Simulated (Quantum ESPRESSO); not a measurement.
## Magnetic state of CrCl3 from several starts

Does CrCl3 prefer parallel or opposed moments?

Program: Quantum ESPRESSO 7.5. Level of theory: PBEsol; plane waves with GBRV 1.5 PBEsol potentials, no spin-orbit coupling. Results are calculated unless marked as measured.

### 1. Set-up

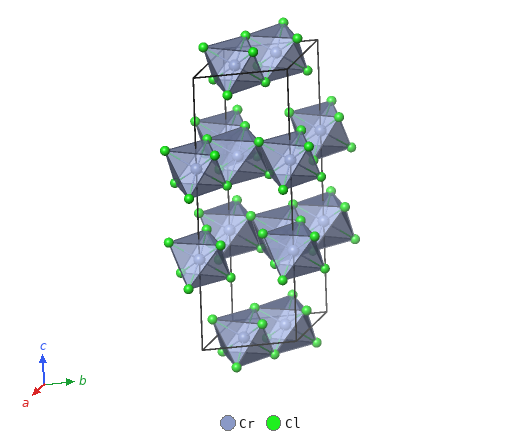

The starting structure, seen slightly off an axis (chromium light blue, chlorine green). This picture shows the conventional cell, with its axes. Some periodic images of atoms are drawn too.

The cell comes from Materials Project 2023-11-01, a database of computed structures, and need not be the stable phase.

### 2. Run 1 (ferro ++)

The signs are those of the starting moments on the seeded atoms, the atoms that are given a moment.

Contents of pw.in:

```
&CONTROL
  calculation = 'scf'
  prefix = 'pwscf'
  outdir = './tmp'
  pseudo_dir = './pseudo'
  disk_io = 'nowf'
/
&SYSTEM
  ibrav = 0
  celldm(1) = 8
  nat = 8
  ntyp = 2
  ecutwfc = 40
  ecutrho = 280
  nbnd = 50
  occupations = 'smearing'
  smearing = 'fd'
  degauss = 0.00367493
  nspin = 2
  starting_magnetization(1) = 0.2143
  starting_magnetization(2) = 0
/
&ELECTRONS
  conv_thr = 1.6d-08
  electron_maxstep = 150
  mixing_beta = 0.3
/
ATOMIC_SPECIES
Cr     51.9961 cr_pbesol_v1.5.uspp.F.UPF
Cl     35.4500 cl_pbesol_v1.4.uspp.F.UPF
CELL_PARAMETERS alat
   0.7081878643461    0.4088724541223    1.4082561263661
  -0.7081878643461    0.4088724541223    1.4082561263661
   0.0000000000000   -0.8177449082446    1.4082561263661
ATOMIC_POSITIONS crystal
Cr      0.3334694100    0.3334694100    0.3334694100
Cr      0.6665305900    0.6665305900    0.6665305900
Cl      0.7189922000    0.0743753200    0.4306540800
Cl      0.9256246800    0.5693459200    0.2810078000
Cl      0.0743753200    0.4306540800    0.7189922000
Cl      0.5693459200    0.2810078000    0.9256246800
Cl      0.2810078000    0.9256246800    0.5693459200
Cl      0.4306540800    0.7189922000    0.0743753200
K_POINTS automatic
4 4 4 0 0 0
```

Launch:

```bash
$ OMP_NUM_THREADS=1 mpirun -n 4 pw.x -nk 4 -in pw.in > pw.out
```

Output:

```text
Program PWSCF v.7.5 starts

     Message from routine setup:
     using ibrav=0 with symmetry is DISCOURAGED, use correct ibrav instead

     K-points division:     npool     =       4
     Subspace diagonalization in iterative solution of the eigenvalue problem:

     G-vector sticks info
     --------------------
     sticks:   dense  smooth     PW     G-vecs:    dense   smooth      PW
     Sum        2957    1693    497                99037    42879    6757

     Using Slab Decomposition

     bravais-lattice index     =            0
     lattice parameter (alat)  =       8.0000  a.u.
     unit-cell volume          =    1252.6773 (a.u.)^3
     number of atoms/cell      =            8
     number of atomic types    =            2
     number of electrons       =        70.00
     number of Kohn-Sham states=           50
     kinetic-energy cutoff     =      40.0000  Ry
     charge density cutoff     =     280.0000  Ry
     scf convergence threshold =      1.6E-08
     mixing beta               =       0.3000
     number of iterations used =            8  plain     mixing
     Exchange-correlation= SLA  PW   PSX  PSC
                           (   1   4  10   8   0   0   0)

     celldm(1)=   8.000000  celldm(2)=   0.000000  celldm(3)=   0.000000
     celldm(4)=   0.000000  celldm(5)=   0.000000  celldm(6)=   0.000000

     crystal axes: (cart. coord. in units of alat)
               a(1) = (   0.708188   0.408872   1.408256 )
               a(2) = (  -0.708188   0.408872   1.408256 )
               a(3) = (   0.000000  -0.817745   1.408256 )

     reciprocal axes: (cart. coord. in units 2 pi/alat)
               b(1) = (  0.706027  0.407625  0.236699 )
               b(2) = ( -0.706027  0.407625  0.236699 )
               b(3) = ( -0.000000 -0.815250  0.236699 )

     PseudoPot. # 1 for Cr read from file:
     cr_pbesol_v1.5.uspp.F.UPF
     Pseudo is Ultrasoft + core correction, Zval = 14.0
     Generated by new atomic code, or converted to UPF format
     Using radial grid of  857 points,  6 beta functions with:
                l(1) =   0
                l(2) =   0
                l(3) =   1
                l(4) =   1
                l(5) =   2
                l(6) =   2
     Q(r) pseudized with  8 coefficients,  rinner =    0.950   0.950   0.950
                                                       0.950   0.950

     PseudoPot. # 2 for Cl read from file:
     cl_pbesol_v1.4.uspp.F.UPF
     Pseudo is Ultrasoft + core correction, Zval =  7.0
     Generated by new atomic code, or converted to UPF format
     Using radial grid of  909 points,  6 beta functions with:
                l(1) =   0
                l(2) =   0
                l(3) =   1
                l(4) =   1
                l(5) =   2
                l(6) =   2
     Q(r) pseudized with  8 coefficients,  rinner =    1.300   1.300   1.300
                                                       1.300   1.300

     atomic species   valence    mass     pseudopotential
     Cr               14.00    51.99610     Cr( 1.00)
     Cl                7.00    35.45000     Cl( 1.00)

     Starting magnetic structure
     atomic species   magnetization
     Cr              0.214
     Cl              0.000

      6 Sym. Ops., with inversion, found

   Cartesian axes

     site n.     atom                  positions (alat units)
         1        Cr     tau(   1) = (  -0.0000000   0.0000000   1.4088310  )
         2        Cr     tau(   2) = (  -0.0000000   0.0000000   2.8159374  )
         3        Cl     tau(   3) = (   0.4565099  -0.0277791   1.7237359  )
         4        Cl     tau(   4) = (   0.2523123   0.3814596   2.5010325  )
         5        Cl     tau(   5) = (  -0.2523123  -0.3814596   1.7237359  )
         6        Cl     tau(   6) = (   0.2041976  -0.4092387   2.5010325  )
         7        Cl     tau(   7) = (  -0.4565099   0.0277791   2.5010325  )
         8        Cl     tau(   8) = (  -0.2041976   0.4092387   1.7237359  )

     number of k points=    14  Fermi-Dirac smearing, width (Ry)=  0.0037
                       cart. coord. in units 2pi/alat
        k(    1) = (   0.0000000   0.0000000   0.0000000), wk =   0.0156250
        k(    2) = (  -0.0000000  -0.2038125   0.0591748), wk =   0.0937500
        k(    3) = (   0.0000000   0.4076251  -0.1183497), wk =   0.0468750
        k(    4) = (  -0.1765068  -0.1019063   0.1183497), wk =   0.0937500
        k(    5) = (  -0.1765068   0.5095313  -0.0591748), wk =   0.0937500
        [... 9 further k-points ...]

     Dense  grid:    99037 G-vectors     FFT dimensions: (  72,  72,  72)

     Smooth grid:    42879 G-vectors     FFT dimensions: (  54,  54,  54)

     Check: negative core charge=   -0.000003
     Generating pointlists ...
     new r_m :   0.2291 (alat units)  1.8324 (a.u.) for type    1
     new r_m :   0.2291 (alat units)  1.8324 (a.u.) for type    2

     Initial potential from superposition of free atoms

     starting charge      67.9999, renormalised to      70.0000

     negative rho (up, down):  4.801E-02 4.797E-02
     Starting wfcs are   44 randomized atomic wfcs +    6 random wfcs

     Self-consistent Calculation

     iteration #  1     ecut=    40.00 Ry     beta= 0.30
     Davidson diagonalization with overlap
     ethr =  1.00E-02,  avg # of iterations =  5.6

     Threshold (ethr) on eigenvalues was too large:
     Diagonalizing with lowered threshold

     Davidson diagonalization with overlap
     ethr =  4.99E-04,  avg # of iterations =  2.8

     negative rho (up, down):  4.663E-02 4.749E-02

     total energy              =    -550.59838238 Ry
     estimated scf accuracy    <       0.41295549 Ry

     total magnetization       =     6.00 Bohr mag/cell
     absolute magnetization    =     6.39 Bohr mag/cell

     iteration #  2     ecut=    40.00 Ry     beta= 0.30
     Davidson diagonalization with overlap
     ethr =  5.90E-04,  avg # of iterations =  2.2

     negative rho (up, down):  4.532E-02 4.732E-02

     total energy              =    -550.62236160 Ry
     estimated scf accuracy    <       0.10098291 Ry

     total magnetization       =     6.00 Bohr mag/cell
     absolute magnetization    =     6.55 Bohr mag/cell

     iteration #  3     ecut=    40.00 Ry     beta= 0.30
     Davidson diagonalization with overlap
     ethr =  1.44E-04,  avg # of iterations =  7.9

     negative rho (up, down):  4.464E-02 4.854E-02

     total energy              =    -550.64312095 Ry
     estimated scf accuracy    <       0.04946880 Ry

     total magnetization       =     6.00 Bohr mag/cell
     absolute magnetization    =     6.52 Bohr mag/cell

     [... further iterations left out ...]

     iteration #  9     ecut=    40.00 Ry     beta= 0.30
     Davidson diagonalization with overlap
     ethr =  1.38E-08,  avg # of iterations =  2.0

     negative rho (up, down):  4.400E-02 5.197E-02

     total energy              =    -550.65482558 Ry
     estimated scf accuracy    <       0.00000032 Ry

     total magnetization       =     6.00 Bohr mag/cell
     absolute magnetization    =     6.63 Bohr mag/cell

     iteration # 10     ecut=    40.00 Ry     beta= 0.30
     Davidson diagonalization with overlap
     ethr =  4.51E-10,  avg # of iterations =  3.5

     negative rho (up, down):  4.399E-02 5.197E-02

     total energy              =    -550.65482670 Ry
     estimated scf accuracy    <       0.00000007 Ry

     total magnetization       =     6.00 Bohr mag/cell
     absolute magnetization    =     6.63 Bohr mag/cell

     iteration # 11     ecut=    40.00 Ry     beta= 0.30
     Davidson diagonalization with overlap
     ethr =  1.05E-10,  avg # of iterations =  2.3

     negative rho (up, down):  4.398E-02 5.196E-02

     total energy              =    -550.65482714 Ry
     estimated scf accuracy    <       0.00000007 Ry

     total magnetization       =     6.00 Bohr mag/cell
     absolute magnetization    =     6.63 Bohr mag/cell

     iteration # 12     ecut=    40.00 Ry     beta= 0.30
     Davidson diagonalization with overlap
     ethr =  9.58E-11,  avg # of iterations =  2.0

     negative rho (up, down):  4.398E-02 5.196E-02

     Magnetic moment per site  (integrated on atomic sphere of radius R)
     atom   1 (R=0.229)  charge= 11.7299  magn=  2.6725
     atom   2 (R=0.229)  charge= 11.7299  magn=  2.6725
     atom   3 (R=0.229)  charge=  5.0866  magn= -0.0174
     atom   4 (R=0.229)  charge=  5.0866  magn= -0.0174
     atom   5 (R=0.229)  charge=  5.0866  magn= -0.0174
     atom   6 (R=0.229)  charge=  5.0866  magn= -0.0174
     atom   7 (R=0.229)  charge=  5.0866  magn= -0.0174
     atom   8 (R=0.229)  charge=  5.0866  magn= -0.0174

     End of self-consistent calculation

     [... lines left out ...]
     the Fermi energy is     4.5915 ev

!    total energy              =    -550.65482760 Ry
     estimated scf accuracy    <          6.4E-09 Ry
     smearing contrib. (-TS)   =      -0.00000001 Ry
     internal energy E=F+TS    =    -550.65482759 Ry

     The total energy is F=E-TS. E is the sum of the following terms:
     one-electron contribution =    -381.12841563 Ry
     hartree contribution      =     210.60555237 Ry
     xc contribution           =    -100.57488834 Ry
     ewald contribution        =    -279.55707599 Ry

     total magnetization       =     6.00 Bohr mag/cell
     absolute magnetization    =     6.63 Bohr mag/cell

     convergence has been achieved in  12 iterations

=------------------------------------------------------------------------------=
   JOB DONE.
=------------------------------------------------------------------------------=
```

The job ended after 76 s (4 MPI ranks of Intel Xeon Platinum 8488C (Sapphire Rapids), shared host; peak memory 1 GiB; 5 min of CPU time).

Spin moment in the atom's sphere by atom:

| atom | spin moment in the atom's sphere (μB) |
| --- | --- |
| Cr1 | 2.67 |
| Cr2 | 2.67 |
| Cl3 | -0.02 |
| Cl4 | -0.02 |
| Cl5 | -0.02 |
| Cl6 | -0.02 |
| Cl7 | -0.02 |
| Cl8 | -0.02 |

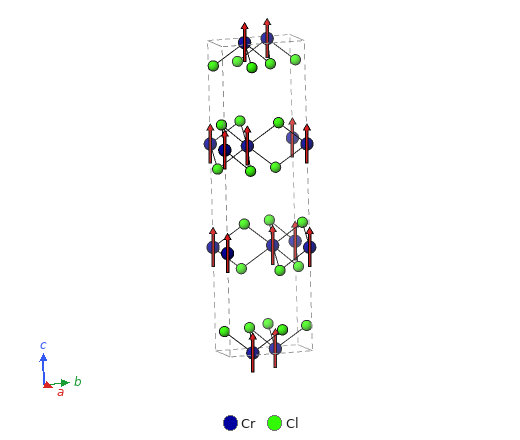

Spin moment in the atom's sphere as arrows, the longest 2.67 μB. Up and down stand for the sign. Arrows give size and sign along the axis of quantisation, drawn up and down the page. Bonds to atoms that aren't drawn are left out. Some periodic images of atoms are drawn too.

This step gave:

- smearing term TS: 1.40e-7 eV
- magnetization: 6 μB
- absolute magnetization: 6.627 μB
- final state: ferromagnetic

[end of part 1 of 2]

[Logs and program files are shortened in this print: banners, set-up blocks, solver, clock and traceback lines can be left out without a mark of their own.]

[Logs are printed without paths, hosts, clocks, repeated set-up lines and the standing remarks that a program may print on its own settings, such as how far it seeks lower states.]

[Hosts, paths, dates, database ids (printed as entryN), source tags and the programs' standing remarks are cut or masked in the printed files.]

[Where a cell is said to come from a database of computed structures, the database is the Materials Project.]
